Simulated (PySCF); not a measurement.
# ethylene glycol (C2H6O2): electronic excitations at several levels of theory

Aim: compute the electronic excitations of ethylene glycol (C2H6O2) (`OCCO`) at several levels, and see how far they spread and what each costs.

Computed with PySCF 2.14.0, with density-fitted response routines of our own, on a single molecule in the gas phase. Atoms count from 0, in the outputs and in this text.

**Experimental background.**

From Muller, Mokrushina, Arlt, J. Chem. Eng. Data 57 (2012) 1231, supporting information: dipole moment (phase not stated) 2.308 D.

From NIST CCCBDB Release 22 (SRD 101), experimental polarizabilities, for the gas: polarisability 5.71 Å³.

The runs below are set against these values where they give the same quantity.

### 1 The starting structure

10 atoms, charge 0, multiplicity 1; geometry from: MMFF94s. The atoms were then displaced at random by about 0.03 Å, so the start is not that level's minimum.

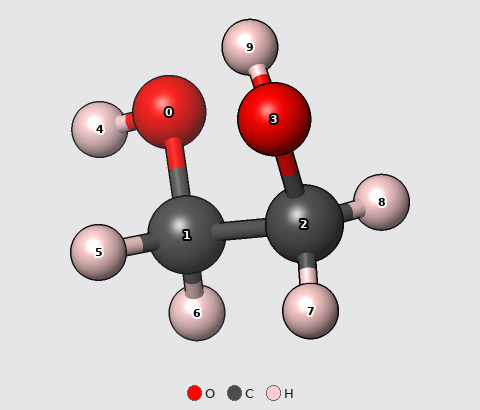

As it starts; oxygen red, carbon dark grey, hydrogen pink, atoms numbered.

### 2 Optimising the geometry at PBE0-D3(BJ)/def2-SVP

What the job is given:

```
{"job": {"xc": "PBE0", "basis": "def2-SVP", "d3": "d3bj", "grid": 1, "shake": 0.03, "kind": "geom"}, "charge": 0, "multiplicity": 1}
O      1.355090    -0.777570     0.196320
C      0.515280     0.465920    -0.083830
C     -0.970010     0.067310    -0.383550
O     -1.331320    -0.620450     0.759190
H      2.195060    -0.430860     0.342060
H      0.576320     1.129590     0.804520
H      0.994620     0.995370    -0.934250
H     -1.489690     0.966700    -0.559950
H     -0.970930    -0.581990    -1.161180
H     -0.749760    -1.290770     1.025100
```

Started as:

```bash
$ OMP_NUM_THREADS=1 python probes_run.py task.json out
```

One launch serves the whole session: the jobs run in the order shown.

What it wrote:

```text
step   0  E = -229.79693647  max force = 0.089852
step   1  E = -229.82418342  max force = 0.019662
step   2  E = -229.82776951  max force = 0.004710
step   3  E = -229.82814634  max force = 0.002661
step   4  E = -229.82827660  max force = 0.001457
step   5  E = -229.82839657  max force = 0.001637
step   6  E = -229.82848066  max force = 0.000925
step   7  E = -229.82850599  max force = 0.000538
step   8  E = -229.82852325  max force = 0.000371
step   9  E = -229.82852512  max force = 0.000244
optimisation converged
```

Run time: 22 s. Hardware: 1 thread of Intel Xeon Platinum 8375C at 2.90GHz, shared host; peak memory 0.36 GiB.

Step by step:

```
step  energy from step 0 (eV)  largest force component (eV/Å)
   0                   0.0000                          4.6204
   1                  -0.7414                          1.0111
   2                  -0.8390                          0.2422
   3                  -0.8493                          0.1368
   4                  -0.8528                          0.0749
   5                  -0.8561                          0.0842
   6                  -0.8584                          0.0476
   7                  -0.8591                          0.0277
   8                  -0.8595                          0.0191
   9                  -0.8596                          0.0125
```

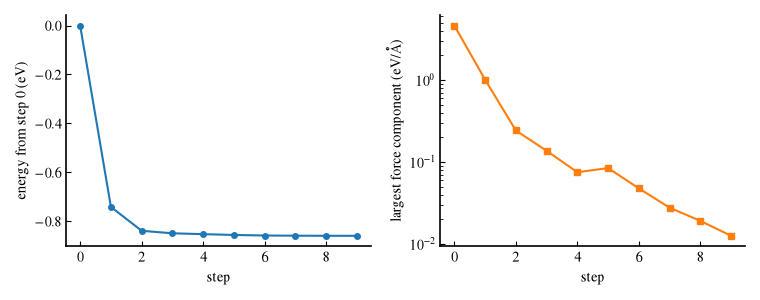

Energy and force, step by step.

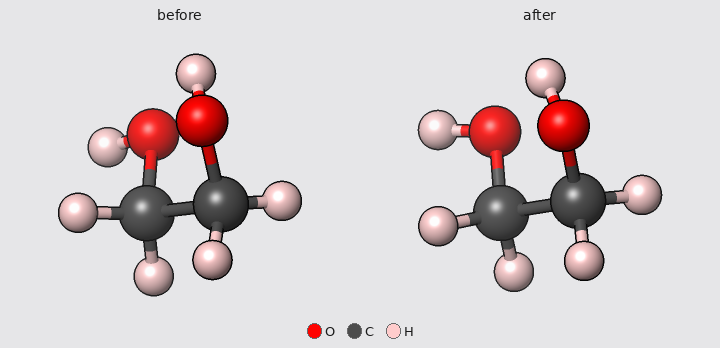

Before and after, at one scale.

Distances of close pairs at the start and the end, largest changes first:

```
 bond  before (Å)  after (Å)  change (Å)
O0–C1       1.526      1.409      -0.117
C2–H8       1.013      1.110      +0.097
C1–C2       1.567      1.512      -0.054
C2–H7       1.054      1.102      +0.048
O0–H4       0.920      0.961      +0.041
O3–H9       0.926      0.966      +0.040
C2–O3       1.382      1.396      +0.015
C1–H5       1.111      1.107      -0.004
```

The end geometry stands in the next job.

```
                         at the end point                 value
  point group (found at 0.08 Å tolerance)                    C1
rotational constants (GHz, main isotopes)  15.297, 5.878, 4.773
                        dipole moment (D)                  2.59
```

### 3 TDDFT and polarisability: wB97X-D/def2-SVPD

What the job is given:

```
{"job": {"kind": "uv", "xc": "wB97X-D", "basis": "def2-SVPD", "ip": true}, "charge": 0, "multiplicity": 1}
O      1.253455    -0.640653     0.421201
C      0.558041     0.467194    -0.103712
C     -0.826737    -0.029870    -0.453792
O     -1.453672    -0.580559     0.665927
H      2.043778    -0.331569     0.871908
H      0.470227     1.276886     0.645800
H      1.055230     0.882452    -1.002531
H     -1.443399     0.806028    -0.820832
H     -0.740392    -0.764086    -1.282144
H     -0.791870    -1.162576     1.062602
```

With the program's defaults for keys left out, this is: TDDFT wB97X-D/def2-SVPD, vertical, gas phase, core orbitals frozen in the response.

What it wrote:

```text
coarse grid: 8064 points
cycle   1  E = -229.8761213340  dE =  4.606e-01  |g| = 7.718e-01  |ddm| = 3.472e+00
cycle   2  E = -229.8515718630  dE =  2.455e-02  |g| = 8.903e-01  |ddm| = 1.245e+00
cycle   3  E = -229.9904179306  dE = -1.388e-01  |g| = 4.018e-02  |ddm| = 6.322e-01
cycle   4  E = -229.9907726156  dE = -3.547e-04  |g| = 7.829e-03  |ddm| = 5.674e-02
cycle   5  E = -229.9907934151  dE = -2.080e-05  |g| = 1.714e-03  |ddm| = 1.838e-02
cycle   6  E = -229.9907941343  dE = -7.192e-07  |g| = 1.045e-03  |ddm| = 3.603e-03
final grid: 77064 points
cycle   7  E = -230.0330525409  dE = -7.109e-05  |g| = 3.029e-03  |ddm| = 6.430e-02
cycle   8  E = -230.0330546629  dE = -2.122e-06  |g| = 2.332e-03  |ddm| = 9.255e-03
cycle   9  E = -230.0330556893  dE = -1.026e-06  |g| = 6.383e-04  |ddm| = 2.728e-03
cycle  10  E = -230.0330557925  dE = -1.032e-07  |g| = 2.096e-04  |ddm| = 1.381e-03
cycle  11  E = -230.0330558038  dE = -1.130e-08  |g| = 3.751e-05  |ddm| = 2.850e-04
cycle  12  E = -230.0330558046  dE = -7.699e-10  |g| = 1.003e-05  |ddm| = 1.008e-04
converged SCF energy = -230.0330558046

Static polarisability (au): isotropic 36.800, principal 34.110 37.441 38.847

Singlet excitations
state   eV       nm        f      main configurations
  1   7.4278    166.9   0.00289   H-1->L 0.90
  2   7.6110    162.9   0.01339   H->L 0.68, H->L+2 0.21
  3   8.4054    147.5   0.01889   H->L+1 0.88
  4   8.5408    145.2   0.00941   H->L+2 0.65, H->L 0.20
  5   8.8896    139.5   0.04598   H-1->L+1 0.82
  6   9.1240    135.9   0.09327   H->L+3 0.69, H-2->L 0.12
  7   9.2623    133.9   0.02000   H-1->L+2 0.52, H-2->L 0.22
  8   9.3425    132.7   0.00508   H-2->L 0.36, H-1->L+2 0.23, H-1->L+3 0.11
  9   9.5706    129.5   0.04290   H-1->L+3 0.73, H-1->L+5 0.09
 10   9.5890    129.3   0.02505   H->L+4 0.42, H->L+5 0.21, H-3->L 0.14

Triplet excitations (Tamm-Dancoff, eV): 7.1660 7.4043 8.2670 8.3914
Vertical ionisation energy (delta-SCF) = 10.4713 eV
```

It took 69 s on 1 thread of Intel Xeon Platinum 8375C at 2.90GHz, shared host; peak memory 0.56 GiB.

Frontier orbitals and where they lie:

```
orbital      eV                      atoms
 HOMO−3  -12.35  O0 46 %, C1 16 %, O3 15 %
 HOMO−2  -11.44  O3 44 %, C2 21 %, C1 10 %
 HOMO−1  -10.40   O0 59 %, C1 17 %, H6 9 %
   HOMO   -9.77   O3 62 %, C2 15 %, H8 8 %
   LUMO    1.99  O0 35 %, H4 18 %, C1 17 %
 LUMO+1    2.85  H6 16 %, C2 15 %, H7 15 %
 LUMO+2    3.21  O3 27 %, O0 23 %, C2 11 %
```

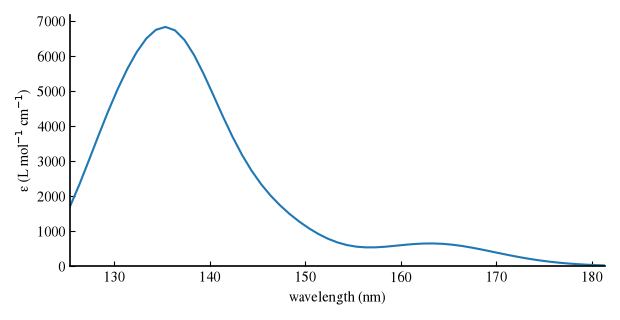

Absorption spectrum: each of the 10 states is a Gaussian band of 0.4 eV half-width at 1/e. Beyond the last state computed it falls off for lack of states.

Ground-state properties from the same run:

```
           property  computed  measured
  dipole moment (D)      2.68      2.31
polarisability (Å³)      5.45      5.71
 HOMO–LUMO gap (eV)     11.77         –
      −ε(HOMO) (eV)      9.77         –
```

Measured: unstated (gas or solution; conformer average); Muller, Mokrushina, Arlt, J. Chem. Eng. Data 57 (2012) 1231, supporting information; gas; NIST CCCBDB Release 22 (SRD 101), experimental polarizabilities.

### 4 Excited states and response: LC-wPBE/def2-SVPD

Settings changed since step 3:

```diff
@@ -1,2 +1,2 @@
-{"job": {"kind": "uv", "xc": "wB97X-D", "basis": "def2-SVPD", "ip": true}, "charge": 0, "multiplicity": 1}
+{"job": {"kind": "uv", "xc": "LC-wPBE", "basis": "def2-SVPD", "ip": true}, "charge": 0, "multiplicity": 1}
 O      1.253455    -0.640653     0.421201
```

With the program's defaults for keys left out, this is: TDDFT LC-wPBE/def2-SVPD, vertical, gas phase, core orbitals frozen in the response.

What it wrote:

```text
coarse grid: 8064 points
cycle   1  E = -229.8114993130  dE =  5.048e-01  |g| = 7.719e-01  |ddm| = 3.415e+00
cycle   2  E = -229.8166320221  dE = -5.133e-03  |g| = 8.009e-01  |ddm| = 1.186e+00
cycle   3  E = -229.9273126306  dE = -1.107e-01  |g| = 4.493e-02  |ddm| = 5.781e-01
cycle   4  E = -229.9277980240  dE = -4.854e-04  |g| = 9.577e-03  |ddm| = 6.023e-02
cycle   5  E = -229.9278333330  dE = -3.531e-05  |g| = 2.631e-03  |ddm| = 2.208e-02
cycle   6  E = -229.9278354492  dE = -2.116e-06  |g| = 9.421e-04  |ddm| = 4.827e-03
final grid: 77064 points
cycle   7  E = -229.9786648599  dE = -2.402e-05  |g| = 3.233e-03  |ddm| = 3.772e-02
cycle   8  E = -229.9786656411  dE = -7.811e-07  |g| = 2.886e-03  |ddm| = 6.718e-03
cycle   9  E = -229.9786671598  dE = -1.519e-06  |g| = 3.302e-04  |ddm| = 2.475e-03
cycle  10  E = -229.9786672051  dE = -4.524e-08  |g| = 1.587e-04  |ddm| = 5.258e-04
cycle  11  E = -229.9786671893  dE =  1.581e-08  |g| = 1.761e-05  |ddm| = 1.984e-04
cycle  12  E = -229.9786671895  dE = -2.750e-10  |g| = 4.270e-06  |ddm| = 5.730e-05
converged SCF energy = -229.9786671895

Static polarisability (au): isotropic 36.035, principal 33.440 36.635 38.031

Singlet excitations
state   eV       nm        f      main configurations
  1   7.5936    163.3   0.00366   H-1->L 0.86
  2   7.9371    156.2   0.01185   H->L 0.48, H->L+2 0.33
  3   8.8207    140.6   0.01830   H->L+1 0.79, H->L+4 0.09
  4   8.9765    138.1   0.01269   H->L+2 0.41, H->L 0.29, H-3->L 0.12
  5   9.2545    134.0   0.04977   H-1->L+1 0.67, H-1->L+2 0.13
  6   9.4722    130.9   0.09936   H->L+3 0.55, H-2->L 0.11, H-3->L 0.09
  7   9.6455    128.5   0.03641   H-1->L+2 0.52, H-1->L+3 0.14
  8   9.7200    127.6   0.00386   H-2->L 0.33, H-1->L+3 0.17, H-2->L+2 0.15
  9   9.8840    125.4   0.04022   H-3->L 0.22, H->L+4 0.15, H->L+5 0.12
 10   9.9172    125.0   0.01386   H-1->L+3 0.40, H-1->L+5 0.12, H-1->L+2 0.11

Triplet excitations (Tamm-Dancoff, eV): 7.2101 7.5740 8.5531 8.6623
Vertical ionisation energy (delta-SCF) = 10.6347 eV
```

Run time: 67 s. Hardware: 1 thread of Intel Xeon Platinum 8375C at 2.90GHz, shared host; peak memory 0.55 GiB.

This run: HOMO -10.65 eV, LUMO 2.07 eV; lowest singlet 7.59 eV.

### 5 Ultraviolet spectrum: PBE0/6-31G*

Settings changed since step 4:

```diff
@@ -1,2 +1,2 @@
-{"job": {"kind": "uv", "xc": "LC-wPBE", "basis": "def2-SVPD", "ip": true}, "charge": 0, "multiplicity": 1}
+{"job": {"kind": "uv", "xc": "PBE0", "basis": "6-31G*"}, "charge": 0, "multiplicity": 1}
 O      1.253455    -0.640653     0.421201
```

Level: TDDFT PBE0/6-31G*, vertical, gas phase, core orbitals frozen in the response.

What it wrote:

```text
coarse grid: 8064 points
cycle   1  E = -229.8998271590  dE =  4.475e-01  |g| = 7.833e-01  |ddm| = 2.669e+00
cycle   2  E = -229.8034882996  dE =  9.634e-02  |g| = 1.069e+00  |ddm| = 1.501e+00
cycle   3  E = -230.0157058700  dE = -2.122e-01  |g| = 6.170e-02  |ddm| = 9.432e-01
cycle   4  E = -230.0164109063  dE = -7.050e-04  |g| = 2.540e-02  |ddm| = 6.651e-02
cycle   5  E = -230.0165655875  dE = -1.547e-04  |g| = 5.096e-03  |ddm| = 2.585e-02
cycle   6  E = -230.0165713041  dE = -5.717e-06  |g| = 7.358e-04  |ddm| = 4.799e-03
final grid: 77064 points
cycle   7  E = -229.9799513721  dE = -1.356e-05  |g| = 8.174e-03  |ddm| = 1.426e-02
cycle   8  E = -229.9799405220  dE =  1.085e-05  |g| = 1.113e-02  |ddm| = 1.371e-02
cycle   9  E = -229.9799653694  dE = -2.485e-05  |g| = 6.330e-04  |ddm| = 7.849e-03
cycle  10  E = -229.9799654557  dE = -8.630e-08  |g| = 9.780e-05  |ddm| = 6.374e-04
cycle  11  E = -229.9799654577  dE = -2.042e-09  |g| = 1.361e-05  |ddm| = 9.650e-05
cycle  12  E = -229.9799654577  dE = -4.184e-11  |g| = 2.189e-06  |ddm| = 1.630e-05
converged SCF energy = -229.9799654577

Static polarisability (au): isotropic 29.192, principal 26.297 29.549 31.729

Singlet excitations
state   eV       nm        f      main configurations
  1   8.0530    154.0   0.00352   H->L 0.78, H-1->L 0.17
  2   8.1789    151.6   0.00474   H-1->L 0.81, H->L 0.15
  3   9.2869    133.5   0.00283   H->L+2 0.68, H->L+1 0.24
  4   9.6410    128.6   0.02780   H->L+1 0.69, H->L+2 0.20
  5   9.8942    125.3   0.01910   H-2->L 0.87
  6  10.1158    122.6   0.04003   H-1->L+1 0.92
  7  10.3194    120.1   0.00168   H-1->L+2 0.86
  8  10.3800    119.4   0.02666   H-3->L 0.77
  9  10.4824    118.3   0.01830   H->L+3 0.56, H->L+5 0.19, H->L+4 0.12
 10  10.7116    115.7   0.04065   H->L+4 0.65, H->L+3 0.19

Triplet excitations (Tamm-Dancoff, eV): 7.5734 7.7343 8.8210 9.1343
```

Wall time 4.1 s (1 thread of Intel Xeon Platinum 8375C at 2.90GHz, shared host); peak memory 0.39 GiB.

This run: HOMO -7.31 eV, LUMO 2.11 eV; lowest singlet 8.05 eV.

### 6 Excited states and response: PBE0/def2-SVP

Settings changed since step 5:

```diff
@@ -1,2 +1,2 @@
-{"job": {"kind": "uv", "xc": "PBE0", "basis": "6-31G*"}, "charge": 0, "multiplicity": 1}
+{"job": {"kind": "uv", "xc": "PBE0", "basis": "def2-SVP"}, "charge": 0, "multiplicity": 1}
 O      1.253455    -0.640653     0.421201
```

Level: TDDFT PBE0/def2-SVP, vertical, gas phase, core orbitals frozen in the response.

What it wrote:

```text
coarse grid: 8064 points
cycle   1  E = -229.6685127647  dE =  4.186e-01  |g| = 7.762e-01  |ddm| = 2.975e+00
cycle   2  E = -229.5718879469  dE =  9.662e-02  |g| = 1.063e+00  |ddm| = 1.573e+00
cycle   3  E = -229.7803221823  dE = -2.084e-01  |g| = 5.980e-02  |ddm| = 9.869e-01
cycle   4  E = -229.7809816678  dE = -6.595e-04  |g| = 2.343e-02  |ddm| = 6.507e-02
cycle   5  E = -229.7811125593  dE = -1.309e-04  |g| = 5.599e-03  |ddm| = 2.559e-02
cycle   6  E = -229.7811194589  dE = -6.900e-06  |g| = 7.249e-04  |ddm| = 5.669e-03
final grid: 77064 points
cycle   7  E = -229.8240441797  dE = -1.750e-05  |g| = 8.826e-03  |ddm| = 1.870e-02
cycle   8  E = -229.8240307194  dE =  1.346e-05  |g| = 1.220e-02  |ddm| = 1.507e-02
cycle   9  E = -229.8240598596  dE = -2.914e-05  |g| = 5.513e-04  |ddm| = 8.833e-03
cycle  10  E = -229.8240599268  dE = -6.714e-08  |g| = 1.186e-04  |ddm| = 6.479e-04
cycle  11  E = -229.8240599298  dE = -3.040e-09  |g| = 1.322e-05  |ddm| = 1.115e-04
cycle  12  E = -229.8240599298  dE = -4.519e-11  |g| = 1.941e-06  |ddm| = 1.809e-05
converged SCF energy = -229.8240599298

Static polarisability (au): isotropic 29.879, principal 27.058 30.292 32.288

Singlet excitations
state   eV       nm        f      main configurations
  1   7.6463    162.1   0.00647   H->L 0.85, H-1->L 0.11
  2   7.7737    159.5   0.00459   H-1->L 0.86, H->L 0.10
  3   8.7030    142.5   0.00915   H->L+1 0.69, H->L+2 0.25
  4   8.8852    139.5   0.03751   H->L+2 0.64, H->L+1 0.27
  5   9.2726    133.7   0.05254   H-1->L+1 0.87
  6   9.3673    132.4   0.00891   H-2->L 0.86
  7   9.7174    127.6   0.04446   H->L+3 0.73, H-3->L 0.10
  8   9.8189    126.3   0.03714   H-1->L+2 0.90
  9   9.9169    125.0   0.00747   H-3->L 0.52, H->L+4 0.38
 10   9.9520    124.6   0.03466   H->L+4 0.48, H-3->L 0.31, H->L+3 0.11

Triplet excitations (Tamm-Dancoff, eV): 7.2760 7.4004 8.3467 8.4467
```

Run time: 5.3 s. Hardware: 1 thread of Intel Xeon Platinum 8375C at 2.90GHz, shared host; peak memory 0.44 GiB.

In short: HOMO -7.42 eV, LUMO 1.49 eV; lowest singlet 7.65 eV.

### 7 Ultraviolet spectrum: PBE0/def2-TZVP

Settings changed since step 6:

```diff
@@ -1,2 +1,2 @@
-{"job": {"kind": "uv", "xc": "PBE0", "basis": "def2-SVP"}, "charge": 0, "multiplicity": 1}
+{"job": {"kind": "uv", "xc": "PBE0", "basis": "def2-TZVP"}, "charge": 0, "multiplicity": 1}
 O      1.253455    -0.640653     0.421201
```

Level: TDDFT PBE0/def2-TZVP, vertical, gas phase, core orbitals frozen in the response.

What it wrote:

```text
coarse grid: 8064 points
cycle   1  E = -229.9821144634  dE =  4.368e-01  |g| = 8.094e-01  |ddm| = 2.120e+00
cycle   2  E = -229.8421601543  dE =  1.400e-01  |g| = 1.208e+00  |ddm| = 1.599e+00
cycle   3  E = -230.0977777098  dE = -2.556e-01  |g| = 6.348e-02  |ddm| = 1.090e+00
cycle   4  E = -230.0984569999  dE = -6.793e-04  |g| = 2.564e-02  |ddm| = 5.984e-02
cycle   5  E = -230.0986011545  dE = -1.442e-04  |g| = 7.423e-03  |ddm| = 2.164e-02
cycle   6  E = -230.0986129060  dE = -1.175e-05  |g| = 9.557e-04  |ddm| = 7.169e-03
cycle   7  E = -230.0986130303  dE = -1.243e-07  |g| = 6.021e-04  |ddm| = 1.232e-03
final grid: 77064 points
cycle   8  E = -230.0934561844  dE = -4.755e-05  |g| = 9.126e-03  |ddm| = 3.485e-02
cycle   9  E = -230.0934416765  dE =  1.451e-05  |g| = 1.278e-02  |ddm| = 1.106e-02
cycle  10  E = -230.0934711118  dE = -2.944e-05  |g| = 8.473e-04  |ddm| = 6.916e-03
cycle  11  E = -230.0934712373  dE = -1.255e-07  |g| = 2.632e-04  |ddm| = 8.542e-04
cycle  12  E = -230.0934712525  dE = -1.522e-08  |g| = 2.887e-05  |ddm| = 2.255e-04
cycle  13  E = -230.0934712527  dE = -1.633e-10  |g| = 4.433e-06  |ddm| = 2.830e-05
converged SCF energy = -230.0934712527

Static polarisability (au): isotropic 34.538, principal 31.635 35.189 36.790

Singlet excitations
state   eV       nm        f      main configurations
  1   7.2774    170.4   0.00798   H->L 0.87
  2   7.3915    167.7   0.00349   H-1->L 0.90
  3   8.2957    149.5   0.00724   H->L+1 0.71, H->L+2 0.24
  4   8.4476    146.8   0.02079   H->L+2 0.67, H->L+1 0.27
  5   8.8539    140.0   0.04703   H-1->L+1 0.93
  6   8.9587    138.4   0.00493   H-2->L 0.89
  7   9.2277    134.4   0.00817   H-1->L+2 0.95
  8   9.3401    132.7   0.09299   H->L+3 0.91
  9   9.5436    129.9   0.00953   H-3->L 0.80, H->L+4 0.11
 10   9.5784    129.4   0.03201   H->L+4 0.77, H-3->L 0.09

Triplet excitations (Tamm-Dancoff, eV): 6.9802 7.0566 7.9914 8.1225
```

Wall time 16 s (1 thread of Intel Xeon Platinum 8375C at 2.90GHz, shared host); peak memory 0.64 GiB.

In short: HOMO -7.69 eV, LUMO 0.80 eV; lowest singlet 7.28 eV.

### 8 TDDFT and polarisability: PBE0/aug-cc-pVDZ

Settings changed since step 7:

```diff
@@ -1,2 +1,2 @@
-{"job": {"kind": "uv", "xc": "PBE0", "basis": "def2-TZVP"}, "charge": 0, "multiplicity": 1}
+{"job": {"kind": "uv", "xc": "PBE0", "basis": "aug-cc-pVDZ"}, "charge": 0, "multiplicity": 1}
 O      1.253455    -0.640653     0.421201
```

With the program's defaults for keys left out, this is: TDDFT PBE0/aug-cc-pVDZ, vertical, gas phase, core orbitals frozen in the response.

What it wrote:

```text
coarse grid: 8064 points
cycle   1  E = -229.9259842800  dE =  4.499e-01  |g| = 7.539e-01  |ddm| = 6.168e+00
cycle   2  E = -229.7850331257  dE =  1.410e-01  |g| = 1.149e+00  |ddm| = 2.195e+00
cycle   3  E = -230.0337040795  dE = -2.487e-01  |g| = 5.811e-02  |ddm| = 1.303e+00
cycle   4  E = -230.0343337425  dE = -6.297e-04  |g| = 1.961e-02  |ddm| = 1.154e-01
cycle   5  E = -230.0344201820  dE = -8.644e-05  |g| = 7.039e-03  |ddm| = 4.852e-02
cycle   6  E = -230.0344314388  dE = -1.126e-05  |g| = 8.982e-04  |ddm| = 1.162e-02
cycle   7  E = -230.0344315653  dE = -1.265e-07  |g| = 5.159e-04  |ddm| = 1.752e-03
final grid: 77064 points
cycle   8  E = -230.0366056026  dE = -2.040e-05  |g| = 8.441e-03  |ddm| = 9.299e-02
cycle   9  E = -230.0365928331  dE =  1.277e-05  |g| = 1.176e-02  |ddm| = 2.985e-02
cycle  10  E = -230.0366201882  dE = -2.736e-05  |g| = 8.536e-04  |ddm| = 1.563e-02
cycle  11  E = -230.0366203432  dE = -1.550e-07  |g| = 1.237e-04  |ddm| = 1.479e-03
cycle  12  E = -230.0366203466  dE = -3.448e-09  |g| = 1.927e-05  |ddm| = 2.254e-04
cycle  13  E = -230.0366203467  dE = -8.265e-11  |g| = 4.062e-06  |ddm| = 4.446e-05
converged SCF energy = -230.0366203467

Static polarisability (au): isotropic 37.862, principal 34.925 38.552 40.108

Singlet excitations
state   eV       nm        f      main configurations
  1   6.4894    191.1   0.01046   H->L 0.92
  2   6.6980    185.1   0.00211   H-1->L 0.94
  3   7.0666    175.5   0.01354   H->L+1 0.96
  4   7.2104    172.0   0.00725   H->L+2 0.83
  5   7.4854    165.6   0.03771   H->L+3 0.86, H->L+2 0.10
  6   7.5949    163.2   0.03530   H-1->L+1 0.93
  7   7.8979    157.0   0.01508   H-1->L+2 0.95
  8   8.0354    154.3   0.01540   H->L+4 0.86
  9   8.0398    154.2   0.00859   H-1->L+3 0.84
 10   8.1829    151.5   0.00998   H-2->L 0.88

Triplet excitations (Tamm-Dancoff, eV): 6.3450 6.4528 6.9481 7.0727
```

Run time: 13 s. Hardware: 1 thread of Intel Xeon Platinum 8375C at 2.90GHz, shared host; peak memory 0.56 GiB.

In short: HOMO -7.75 eV, LUMO -0.27 eV; lowest singlet 6.49 eV.

(Part 1 of 2 ends here.)
